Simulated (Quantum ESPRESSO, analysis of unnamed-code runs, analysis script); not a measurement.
# Where V_O puts its levels in SnO2 (P4_2/mnm) (Quantum ESPRESSO)

Aim: transition levels and formation energies of V_O in SnO2 (P4_2/mnm), from a cell of 72 host atoms with 1 O taken out.

Main program and level: Quantum ESPRESSO 7.5; Quantum ESPRESSO plane-wave DFT, PBEsol, GBRV 1.5 PBEsol potentials.

### 1. The starting structure

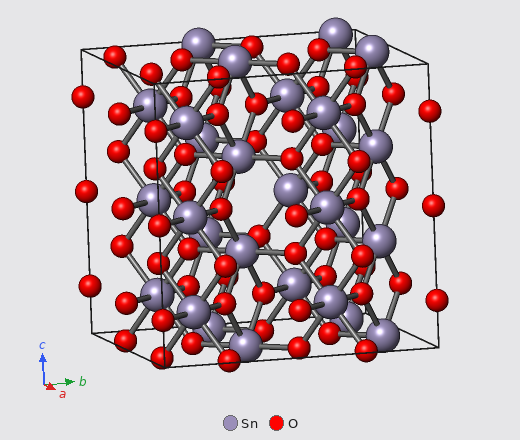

The starting structure, seen slightly off an axis (tin purple, oxygen red). Bonds to atoms that aren't drawn are left out. Some periodic images of atoms are drawn too.

The cell holds 71 atoms: 24 Sn and 47 O. Cell: a = 9.579 Å, b = 9.579 Å, c = 9.675 Å, α = 90.0°, β = 90.0°, γ = 90.0°. It derives from SnO2 (space group P4_2/mnm). Nearest the centre at fractional (0.403, 0.597, 0.500): Sn25 at 2.08 Å, Sn61 at 2.08 Å, Sn67 at 2.08 Å, O44 at 2.62 Å, O64 at 2.94 Å, O29 at 2.94 Å, O28 at 2.94 Å, O12 at 2.94 Å.

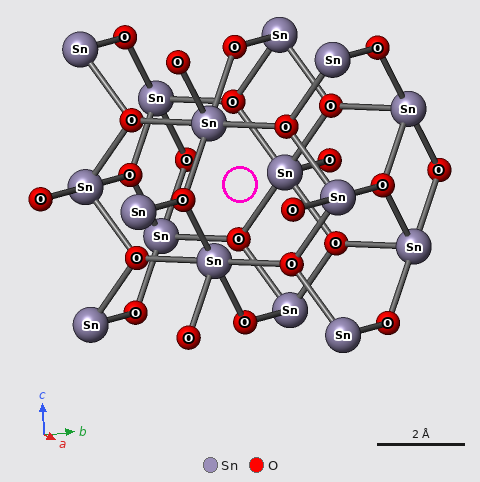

The atoms within 5 Å of the centre. A ring marks the centre wherever it is empty.

As a file:

```xyz
71
Lattice="9.5785 0.0000 0.0000 0.0000 9.5785 0.0000 0.0000 0.0000 9.6754" Properties=species:S:1:pos:R:3 pbc="T T T"
Sn    2.3946    2.3946    1.6126
Sn    0.0000    0.0000    0.0000
O     0.9266    3.8627    1.6126
O     3.8627    0.9266    1.6126
O     1.4681    1.4681    0.0000
O     3.3212    3.3212    0.0000
Sn    2.3946    2.3946    4.8377
Sn    0.0000    0.0000    3.2251
O     0.9266    3.8627    4.8377
O     3.8627    0.9266    4.8377
O     1.4681    1.4681    3.2251
O     3.3212    3.3212    3.2251
Sn    2.3946    2.3946    8.0628
Sn    0.0000    0.0000    6.4502
O     0.9266    3.8627    8.0628
O     3.8627    0.9266    8.0628
O     1.4681    1.4681    6.4502
O     3.3212    3.3212    6.4502
Sn    2.3946    7.1839    1.6126
Sn    0.0000    4.7893    0.0000
O     0.9266    8.6519    1.6126
O     3.8627    5.7158    1.6126
O     1.4681    6.2573    0.0000
O     3.3212    8.1105    0.0000
Sn    2.3946    7.1839    4.8377
Sn    0.0000    4.7893    3.2251
O     0.9266    8.6519    4.8377
O     1.4681    6.2573    3.2251
O     3.3212    8.1105    3.2251
Sn    2.3946    7.1839    8.0628
Sn    0.0000    4.7893    6.4502
O     0.9266    8.6519    8.0628
O     3.8627    5.7158    8.0628
O     1.4681    6.2573    6.4502
O     3.3212    8.1105    6.4502
Sn    7.1839    2.3946    1.6126
Sn    4.7893    0.0000    0.0000
O     5.7158    3.8627    1.6126
O     8.6519    0.9266    1.6126
O     6.2573    1.4681    0.0000
O     8.1105    3.3212    0.0000
Sn    7.1839    2.3946    4.8377
Sn    4.7893    0.0000    3.2251
O     5.7158    3.8627    4.8377
O     8.6519    0.9266    4.8377
O     6.2573    1.4681    3.2251
O     8.1105    3.3212    3.2251
Sn    7.1839    2.3946    8.0628
Sn    4.7893    0.0000    6.4502
O     5.7158    3.8627    8.0628
O     8.6519    0.9266    8.0628
O     6.2573    1.4681    6.4502
O     8.1105    3.3212    6.4502
Sn    7.1839    7.1839    1.6126
Sn    4.7893    4.7893    0.0000
O     5.7158    8.6519    1.6126
O     8.6519    5.7158    1.6126
O     6.2573    6.2573    0.0000
O     8.1105    8.1105    0.0000
Sn    7.1839    7.1839    4.8377
Sn    4.7893    4.7893    3.2251
O     5.7158    8.6519    4.8377
O     8.6519    5.7158    4.8377
O     6.2573    6.2573    3.2251
O     8.1105    8.1105    3.2251
Sn    7.1839    7.1839    8.0628
Sn    4.7893    4.7893    6.4502
O     5.7158    8.6519    8.0628
O     8.6519    5.7158    8.0628
O     6.2573    6.2573    6.4502
O     8.1105    8.1105    6.4502
```

The host's dielectric constants go in as inputs: (4.58, 4.58, 4.84) along x, y and z for the electrons alone, (13.34, 13.34, 10.15) along x, y and z with the ions, from a response run on this crystal (DFPT, PBEsol, ph.x of Quantum ESPRESSO) at that run's own cell.

The relaxed host is scaled by +0.4 % along all axes; the dielectric constants are those of the unstrained host.

The cell's shortest repeat is 9.6 Å.

### 2. Quantum ESPRESSO: the charge states

Each charge needs its own total energy at its own relaxed structure. These runs start from structures relaxed at a lower cutoff in the same cell. A uniform background keeps charged cells neutral.

Method: Quantum ESPRESSO plane-wave DFT, PBEsol, GBRV 1.5 PBEsol potentials. One state in full; the table below says how the others differ.

The input, pw.in:

```
&CONTROL
  calculation = 'relax'
  prefix = 'pwscf'
  outdir = './tmp'
  pseudo_dir = './pseudo'
  tprnfor = .true.
  disk_io = 'low'
  nstep = 70
  forc_conv_thr = 0.00097
  etot_conv_thr = 0.0001
/
&SYSTEM
  ibrav = 0
  nat = 71
  ntyp = 2
  ecutwfc = 40
  ecutrho = 324
  nbnd = 312
  occupations = 'fixed'
  tot_charge = 2
  nosym = .true.
/
&ELECTRONS
  conv_thr = 7d-08
  electron_maxstep = 100
  mixing_beta = 0.5
/
&IONS
  ion_dynamics = 'bfgs'
/
ATOMIC_SPECIES
Sn   118.7100 sn_pbesol_v1.4.uspp.F.UPF
O     15.9990 o_pbesol_v1.2.uspp.F.UPF
CELL_PARAMETERS angstrom
   9.5785177198    0.0000000000    0.0000000000
   0.0000000000    9.5785177198    0.0000000000
   0.0000000000    0.0000000000    9.6753710757
ATOMIC_POSITIONS crystal
Sn     0.2486551908    0.2505111085    0.1662341830
Sn     0.0049260649   -0.0050251089    0.0000239002
[... 9 atom lines left out ...]
O      0.3470659150    0.3535745402    0.3359058834
[... 5 atom lines left out ...]
O      0.3470848603    0.3537357790    0.6640977210
[... 6 atom lines left out ...]
Sn     0.2318717301    0.7682937852    0.4999943915
[... 2 atom lines left out ...]
O      0.1602356453    0.6492458900    0.3391201869
O      0.3509264024    0.8397166407    0.3390785182
[... 4 atom lines left out ...]
O      0.1602042933    0.6493019845    0.6609193703
O      0.3511111750    0.8396587877    0.6608492289
[... 8 atom lines left out ...]
O      0.5877216855    0.4124249047    0.5000469079
[... 16 atom lines left out ...]
Sn     0.5130437977    0.4868552609    0.3187696375
[... 2 atom lines left out ...]
O      0.6459919570    0.6531303764    0.3360312969
[... 2 atom lines left out ...]
Sn     0.5131437323    0.4869745807    0.6813376140
[... 2 atom lines left out ...]
O      0.6461438239    0.6531887308    0.6641157184
O      0.8452126710    0.8466657246    0.6669662196
K_POINTS crystal
1
0.25 0.25 0.25 1.0
```

The input, pp_potential.in:

```
&INPUTPP
  prefix = 'pwscf'
  outdir = './tmp'
  filplot = 'potential.dat'
  plot_num = 11
/
&PLOT
  nfile = 1
  filepp(1) = 'potential.dat'
  iflag = 3
  output_format = 6
  fileout = 'potential.cube'
/
```

Run with:

```bash
> OMP_NUM_THREADS=1 mpirun -n 4 pw.x -in pw.in > pw.out
> OMP_NUM_THREADS=1 mpirun -n 4 pp.x -in pp_potential.in > pp_potential.out
```

Output:

```text
[shortened: banners, details of potentials and solvers, and blank lines are left out]
     one sub-group per band group will be used
     scalapack distributed-memory algorithm (size of sub-group:  2*  2 procs)
     bravais-lattice index     =            0
     lattice parameter (alat)  =      18.1008  a.u.
     unit-cell volume          =    5990.4693 (a.u.)^3
     number of atoms/cell      =           71
     number of atomic types    =            2
     number of electrons       =       616.00
     number of Kohn-Sham states=          312
     kinetic-energy cutoff     =      40.0000  Ry
     charge density cutoff     =     324.0000  Ry
     scf convergence threshold =      7.0E-08
     mixing beta               =       0.5000
     number of iterations used =            8  plain     mixing
     energy convergence thresh.=      1.0E-04
     force convergence thresh. =      9.7E-04
     Exchange-correlation= SLA  PW   PSX  PSC
                           (   1   4  10   8   0   0   0)
     nstep                     =           70
     crystal axes: (cart. coord. in units of alat)
               a(1) = (   1.000000   0.000000   0.000000 )
               a(2) = (   0.000000   1.000000   0.000000 )
               a(3) = (   0.000000   0.000000   1.010112 )
     PseudoPot. # 1 for Sn read from file:
     sn_pbesol_v1.4.uspp.F.UPF
     Pseudo is Ultrasoft + core correction, Zval = 14.0
[...]
PseudoPot. # 2 for O  read from file:
     o_pbesol_v1.2.uspp.F.UPF
     Pseudo is Ultrasoft + core correction, Zval =  6.0
[...]
atomic species   valence    mass     pseudopotential
     Sn               14.00   118.71000     Sn( 1.00)
[...]
k = 0.2500 0.2500 0.2475 ( 25580 PWs)   bands (ev):
   -12.4172 -12.3109 -12.2802 -12.2615 -12.1201 -12.1151 -11.9760 -11.9472
[...]
highest occupied, lowest unoccupied level (ev):     8.6708   10.4151
!    total energy              =   -5331.95239715 Ry
     estimated scf accuracy    <       0.00000006 Ry
[...]
convergence has been achieved in  13 iterations
     Forces acting on atoms (cartesian axes, Ry/au):
     atom    1 type  1   force =    -0.00002355   -0.00003520   -0.00041722
[...]
Total force =     0.009130     Total SCF correction =     0.000242
[...]
number of scf cycles    =   1
     number of bfgs steps    =   0
     energy             new  =   -5331.9523971485 Ry
     new trust radius        =       0.0028772960 bohr
[...]
ATOMIC_POSITIONS (crystal)
Sn               0.2486538899        0.2505091636        0.1662113640
[...]
Self-consistent Calculation
[...]
k = 0.2500 0.2500 0.2475 ( 25580 PWs)   bands (ev):
   -12.4131 -12.3099 -12.2803 -12.2567 -12.1193 -12.1081 -11.9783 -11.9484
[...]
highest occupied, lowest unoccupied level (ev):     8.6692   10.4259
!    total energy              =   -5331.95255149 Ry
[...]
convergence has been achieved in   8 iterations
     Forces acting on atoms (cartesian axes, Ry/au):
     atom    1 type  1   force =     0.00016293    0.00034779    0.00016779
[...]
Total force =     0.004048     Total SCF correction =     0.000065
[...]
bfgs converged in   4 scf cycles and   3 bfgs steps
[...]
End of BFGS Geometry Optimization
     Final energy             =   -5331.9525514857 Ry
[...]
ATOMIC_POSITIONS (crystal)
Sn               0.2486959771        0.2505702743        0.1662062096
[...]
JOB DONE.
```

The job ended after 13 min (4 MPI ranks of Arm Neoverse V1, shared host; peak memory 3.1 GiB; 50 min of CPU time).

The runs, on 4 MPI ranks of Arm Neoverse V1, shared host:

| charge | moment held (μB) | k-points | occupations | outcome | force calls | largest force component (eV/Å) | time |
| --- | --- | --- | --- | --- | --- | --- | --- |
| +2 | no spin | one point at (¼, ¼, ¼) | fixed | converged | 4 | 0.021 | 13 min |
| 0 | no spin | one point at (¼, ¼, ¼) | fixed | converged | 3 | 0.019 | 9.8 min |
| +1 | 1 | one point at (¼, ¼, ¼) | fixed | converged | 3 | 0.017 | 19 min |

### 3. Corrections and levels

A charged cell interacts with its periodic copies and the background. The energy of a point charge, screened by the host's static dielectric constant, removes the leading part. The potential at far atoms (Gaussian weight of 0.7 Å), less the host's and less the model's, gives a shift, which enters times the charge.

The host is the defect-free supercell at the same k-points; band edges come from the unit cell, dense mesh. Chemical potentials: O (O2 molecule) and Sn (alpha-Sn (diamond)), in the same program.

Quantum ESPRESSO, by state, in eV:

| charge | moment (μB) | energy over the host, electrons at the valence top | point-charge term | shift at far sites | its spread | correction |
| --- | --- | --- | --- | --- | --- | --- |
| +2 | 0 | 437.870 | 0.693 | -0.149 | 0.117 | 0.395 |
| 0 | 0 | 440.443 | 0.000 | -0.073 | 0.034 | 0.000 |
| +1 | 1 | 439.226 | 0.173 | -0.109 | 0.074 | 0.064 |

Potentials at atomic sites for charge +2, some of the atoms:

| atom | distance from the model charge, at the starting site (Å) | potential less the host's (eV) | point-charge model (eV) |
| --- | --- | --- | --- |
| Sn61 | 2.301 | -0.549 | -0.321 |
| O29 | 2.842 | -0.114 | -0.183 |
| O18 | 2.869 | -0.035 | -0.174 |
| O62 | 3.500 | -0.025 | -0.088 |
| O38 | 4.272 | -0.768 | 0.082 |
| Sn49 | 4.293 | 0.039 | 0.018 |
| O68 | 4.728 | 0.041 | 0.109 |
| Sn66 | 4.860 | 0.049 | 0.114 |
| O52 | 5.072 | -0.063 | 0.077 |
| O11 | 5.123 | -0.035 | 0.079 |
| O23 | 5.415 | 0.039 | 0.131 |
| O16 | 5.763 | 0.103 | 0.124 |
| Sn14 | 5.768 | -0.111 | 0.116 |
| O5 | 6.874 | 0.041 | 0.182 |
| O39 | 7.497 | -0.351 | 0.180 |

Levels between the charges obtained, the lowest state of each, in eV from the valence top:

| level | corrected | uncorrected |
| --- | --- | --- |
| (+2/+1) | 1.025 | 1.356 |
| (+1/0) | 1.153 | 1.217 |

Limit set by the element alone; other compounds of these elements are not counted. Chemical potentials from the elements' reference states: O 0.00 eV, Sn -5.26 eV. Formation energies (O-rich), with the Fermi level at the valence top and at the conduction bottom (gap 0.79 eV):

| charge | at valence top (eV) | at conduction bottom (eV) | correction included (eV) |
| --- | --- | --- | --- |
| +2 | 1.82 | 3.40 | 0.40 |
| +1 | 2.84 | 3.63 | 0.06 |
| 0 | 3.99 | 3.99 | 0.00 |

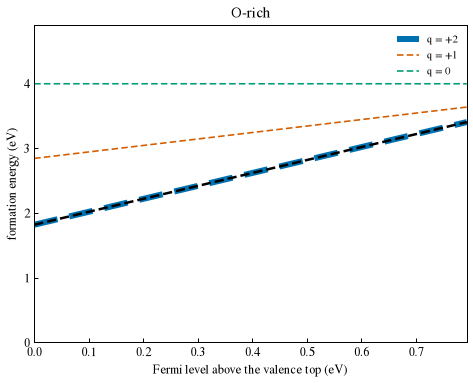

Formation energy against Fermi level; the thick line follows the lowest charge state.

Limit set by the element alone; other compounds of these elements are not counted. Chemical potentials from the elements' reference states: Sn 0.00 eV, O -2.63 eV. Formation energy by charge state (Sn-rich; gap 0.79 eV):

| charge | at valence top (eV) | at conduction bottom (eV) | correction included (eV) |
| --- | --- | --- | --- |
| +2 | -0.81 | 0.77 | 0.40 |
| +1 | 0.21 | 1.00 | 0.06 |
| 0 | 1.36 | 1.36 | 0.00 |

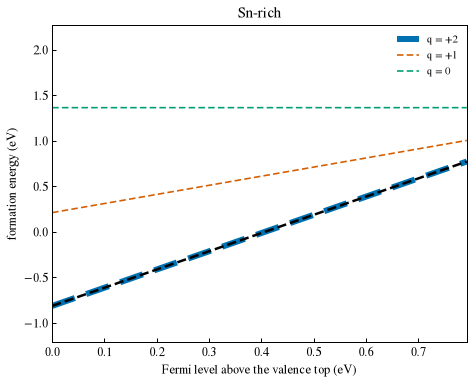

Formation energy against Fermi level; the thick line follows the lowest charge state.

### 4. Results

```
gap of the host                                                                                            : 0.79 eV
formation energy at charge plus 2, Fermi level at the valence top, the exchanged atoms from their elements : 1.82 eV
```

What this shows: With Quantum ESPRESSO, V_O has no stable level inside the gap between charges 0 and +2 (the lowest state changes at (+2/+1) 1.02 and (+1/0) 1.15 eV), in a gap of 0.79 eV. The largest correction, 0.395 eV at charge +2, is 0.693 eV from the point charge and -0.298 eV from the shift. Of the steps between neighbouring charges, (+2/+1) (1.02 eV) and (+1/0) (1.15 eV) lie outside the gap. Where such a step puts a carrier into a host band, it costs more at these k-points than at the band edge (no band-filling term is applied), and its value means little; where the carrier stays bound, the too small gap or a large relaxation puts the step outside. The cell is strained by 0.35 % along each axis, and the dielectric constants are those of the unstrained crystal. At charge 0 and +1 the highest filled level, taken at these k-points, reaches the height of the host's conduction bottom or passes it, so a bound state there is at best a resonance with the band. The potential shift scatters over the far sites; times the charge that is up to 0.23 eV, a measure of how far the corrections hold. Under Sn-rich conditions the lowest formation energy of the charges run is negative for Fermi levels from 0.00 to 0.41 eV. The elemental reference is the O2 molecule, taken at 0 K, with no correction of the binding and no zero-point energy. Limits: one k-point off the zone centre stands for the whole zone; PBEsol makes the gap too small and tends to spread out bound carriers; spin–orbit coupling, which can matter with heavy atoms, is left out.

[Logs are printed without paths, hosts, clocks, repeated set-up lines and the standing remarks that a program may print on its own settings, such as how far it seeks lower states.]

[Hosts, paths, dates, database ids (printed as entryN), source tags and the programs' standing remarks are cut or masked in the printed files.]

[Where a table of states has a column of steps, it counts the stored structures, which are thinned; the runs took as many ionic steps or more.]

[For some hosts the program warned that the k-mesh of the response run may be too coarse for force constants and the static dielectric constant; such warnings are not shown here.]
